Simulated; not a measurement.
**Field-gradient calculation, with input and output: FePO$_{4}$ (part 1 of 3)**

The run: field-gradient calculation of FePO$_{4}$ (P3₁21, 18 atoms in the cell). Method and program: DFT, PBE, plane waves, PAW, Ueff = 8 eV on Fe d, spin-polarised.

The structure derives from an entry of the Crystallography Open Database. Figures and captions count atoms from 1; the log counts them from 0 in places.

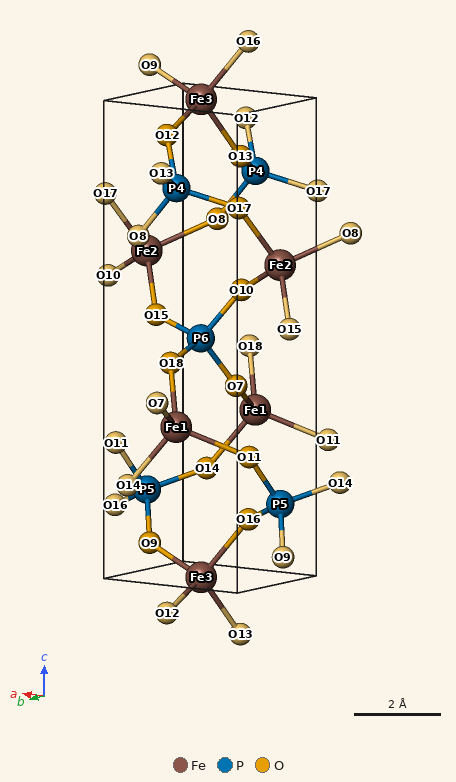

*The structure as given in the input (ball-and-stick view of the cell of the calculation, seen at an oblique angle; neighbours outside the cell are drawn fainter; atoms are numbered from 1 in the order of the input).*

Near neighbours in the crystal (not all of them lie inside the picture): Fe has 4 O at 1.85 Å; P has 4 O at 1.53 Å; O has 1 Fe at 1.85 Å and 1 P at 1.53 Å.

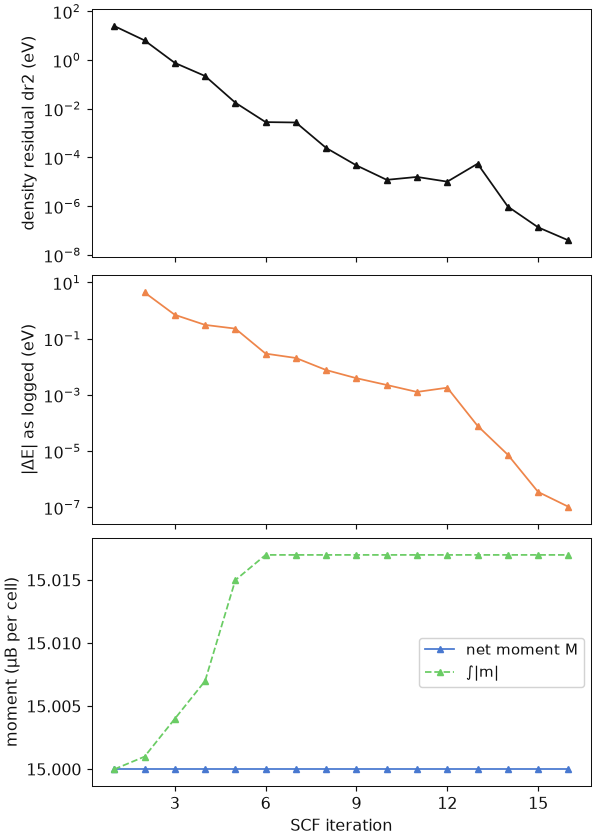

*Convergence of the self-consistent field: density residual dr2, size of the energy change and magnetic moment against the SCF iteration.*

The residual comes down, with one marked jump up, by a factor of about 5, at step 13. The net moment stays at 15.0 μB per cell.

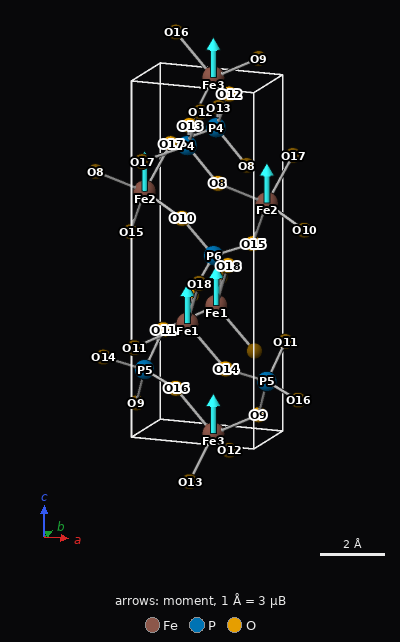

*Magnetic moments of the sites as teal arrows (ball-and-stick view of the cell of the calculation, seen slightly off an axis; neighbours outside the cell are drawn fainter; atoms are numbered from 1 in the order of the input); small moments hardly show. The run is collinear, so the axis drawn is arbitrary.*

Site moments: all 3 Fe atoms (3.90 μB); all 12 O atoms (0.09 μB). They are counted near the atoms and needn't add up to the moment of the cell.

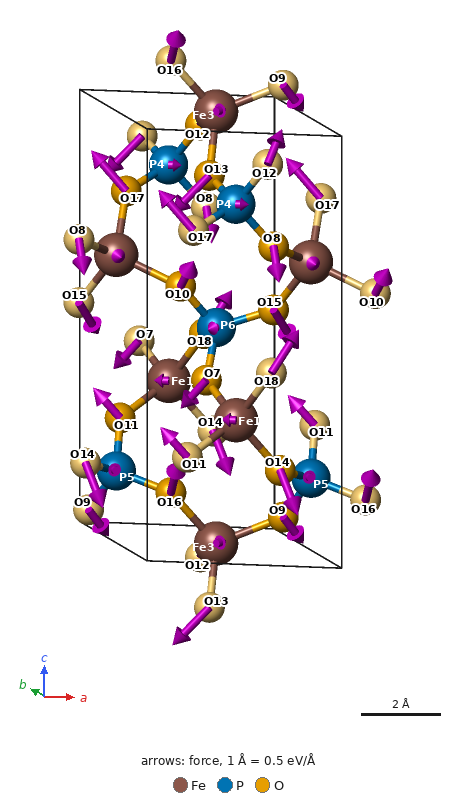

*Forces on the atoms as pink arrows (ball-and-stick view of the cell of the calculation, seen slightly off an axis; neighbours outside the cell are drawn fainter; atoms are numbered from 1 in the order of the input).*

The largest act on O13, O14, O15, O16, O17, O18 (0.69 eV/Å); O7, O8, O9, O10, O11, O12 (0.53 eV/Å). The geometry is not a stationary point of this energy.

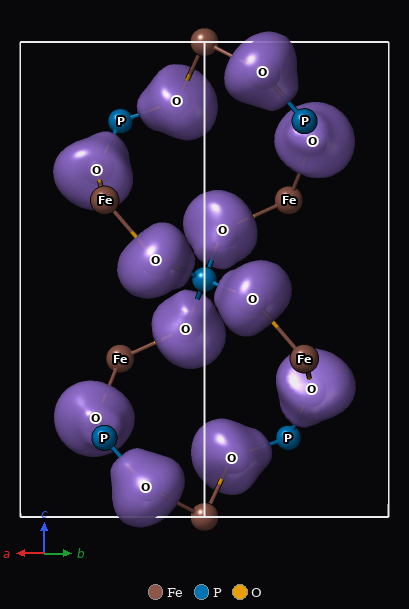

*Isosurface of the electron localisation function at 0.7 (purple), seen along [110]. Only the valence region is drawn (cores and ρ < 0.01 e/Å³ removed). Sticks mark near contacts. The outline is the cell set on symmetry axes.*

Fe–O (1.85 Å): the ELF is about 0.20 at the midpoint. Core electrons are frozen (PAW), so the fields are smoothed inside the atomic spheres.

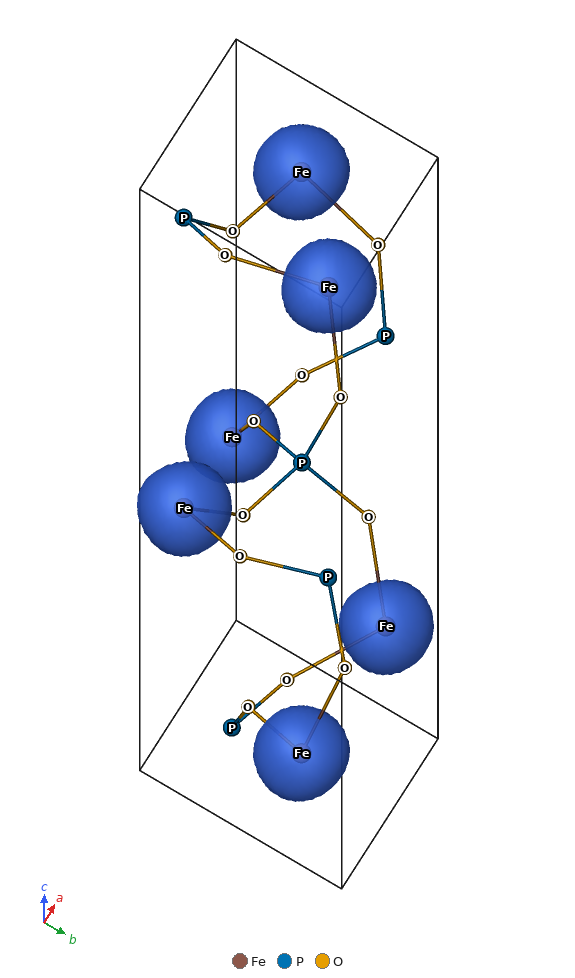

*Isosurfaces of the spin density at +0.4 (blue) and −0.4 e/Å³ (red), seen at an oblique angle. Sticks mark near contacts. The outline is the cell set on symmetry axes.*

The cell of the calculation (18 atoms) carries 15.0 μB net. Only one sign reaches the isovalue.

The input and output of the run follow.

## The input
```yaml
crystal:
  lattice:
    - [5.027, 0.0, 0.0]
    - [-2.5135, 4.3535097048, 0.0]
    - [0.0, 0.0, 11.234]
  atoms:
    - { symbol: Fe, position: [0.4578, 0.0, 0.3333333333], spin: 5.0 }
    - { symbol: Fe, position: [0.0, 0.4578, 0.6666666667], spin: 5.0 }
    - { symbol: Fe, position: [0.5422, 0.5422, 0.0], spin: 5.0 }
    - { symbol: P, position: [0.4562, 0.0, 0.8333333333] }
    - { symbol: P, position: [0.0, 0.4562, 0.1666666667] }
    - { symbol: P, position: [0.5438, 0.5438, 0.5] }
    - { symbol: O, position: [0.414, 0.316, 0.3965] }
    - { symbol: O, position: [0.684, 0.098, 0.7298333333] }
    - { symbol: O, position: [0.902, 0.586, 0.0631666667] }
    - { symbol: O, position: [0.316, 0.414, 0.6035] }
    - { symbol: O, position: [0.098, 0.684, 0.2701666667] }
    - { symbol: O, position: [0.586, 0.902, 0.9368333333] }
    - { symbol: O, position: [0.412, 0.265, 0.8751] }
    - { symbol: O, position: [0.735, 0.147, 0.2084333333] }
    - { symbol: O, position: [0.853, 0.588, 0.5417666667] }
    - { symbol: O, position: [0.265, 0.412, 0.1249] }
    - { symbol: O, position: [0.147, 0.735, 0.7915666667] }
    - { symbol: O, position: [0.588, 0.853, 0.4582333333] }
magnetization:
  spin_polarized: true
kpoints:
  mp_grid: { grid: [6, 6, 2] }
scf:
  occupations: { method: fermi_dirac, width: 0.02 }
hamiltonian:
  xc: pbe
  pseudopotentials: { kind: paw }
  hubbard: { sites: [{ species: Fe, l: d, u_eff: 8.0 }], double_counting: fll }
output:
  forces: true
  stress: true
  populations: true
  efg:
    quadrupole_moments_barn: { Fe: 0.16, O: -0.02558 }
    contact_densities: true
  write_density: true
  write_potential: true
  elf: true
  volumetric_format: npy
```

Run as:
```bash
dft run input.yaml --threads 4 --pin off --max-ram 10240MiB --backend cpu --events-out ev --progress --plain --runs-dir out
```

## The program's output
```
Warning: where an SCF of this run starts from atoms to list the orders of its open shells, Fe (sites 0, 1, 2, from 0) starts with 4.00 μB on its 3d shell, in the place of the 5.00 μB that the deck gives it: its open shells can hold no more by Hund's first rule. To start from spheres of the given moment, type scf.initial_density.shell_occupations: []
Fe: projections on atomic orbitals take those of the free atom [Ne] 3s2 3p6 3d6 4s2, of charge +0.00 (hamiltonian.pseudopotentials.projection_atoms); the dataset's partial waves leave at most 1.1e-6 of an orbital's norm unspanned inside its sphere
P: projections on atomic orbitals take those of the free atom [Ne] 3s2 3p3, of charge +0.00 (hamiltonian.pseudopotentials.projection_atoms); the dataset's partial waves leave at most 1.0e-7 of an orbital's norm unspanned inside its sphere
O: projections on atomic orbitals take those of the free atom [He] 2s2 2p4, of charge +0.00 (hamiltonian.pseudopotentials.projection_atoms); the dataset's partial waves leave at most 1.9e-8 of an orbital's norm unspanned inside its sphere
Engine: dft, x86_64-unknown-linux-gnu
Pseudopotentials: kind: paw
Pseudopotential: Fe, paw, valence charge 16, recommended cutoff 420 eV (normal), Fe.paw
Pseudopotential: P, paw, valence charge 5, recommended cutoff 420 eV (normal), P.paw
Pseudopotential: O, paw, valence charge 6, recommended cutoff 420 eV (normal), O.paw
Functional definition: PBE
  parameter kappa = 0.804
  parameter beta = 0.06672455060314922
  exchange = pbe_x(kappa = kappa, mu = beta*pi^2/3)
  correlation = pbe_c(beta = beta)
Crystal: 18 atoms, lattice volume = 245.857 Å³
Basis set: ecut = 420 eV, 4891 PW (Γ), exchange–correlation on 72×72×160 points (8 copies of the dense FFT grid, shifted against one another)
Bands: 93, of which v1, the nominal top of the filled ones, is band 68 counted from 1 (67 counted from 0)
Symmetry: 6 space group operations
Space group: P3121 (ITA 152), of the structure as read, at distance tolerance 6.3e-5 Å
Magnetic group: BNS 152.33 (UNI 1263), of the structure as read, at distance tolerance 6.3e-5 Å
k-points: 14 of 72 (time reversal used)
Non-local potential: Fe, projectors of the file, l = 0: 3, l = 1: 2, l = 2: 3, l = 3: 1
Non-local potential: P, projectors of the file, l = 0: 2, l = 1: 2, l = 2: 2
Non-local potential: O, projectors of the file, l = 0: 2, l = 1: 2, l = 2: 1
PAW form: soft (Blöchl's): semilocal exchange-correlation on the pseudo side does not see the compensation charge
PAW one-centre angular grid: Fe, 590 points (default); XC on 64 Gauss nodes
PAW one-centre angular grid: P, 110 points (default); XC on 64 Gauss nodes
PAW one-centre angular grid: O, 110 points (default); XC on 64 Gauss nodes
Initial density: superposition of atomic densities (chi_scale 0.1, normalization cell, long waves kept (reshape's long-wave potential 0.05 eV rms))
Starting moments: Σ|m| = 15 μB on 3 of 18 sites
Initial wavefunctions: pseudopotential atomic-orbital guess
Functional: x = pbe(κ = 0.804, μ = 0.2195149727645171), c = pbe(β = 0.06672455060314922)
```

Timing: a run of the calculation behind this (18 atoms in its input) took 41 s of wall time on 4 threads of Intel Xeon Platinum 8259CL (Skylake/Cascade Lake), with a peak memory of 1.2 GiB. The host was shared with other jobs. The program was a development build.
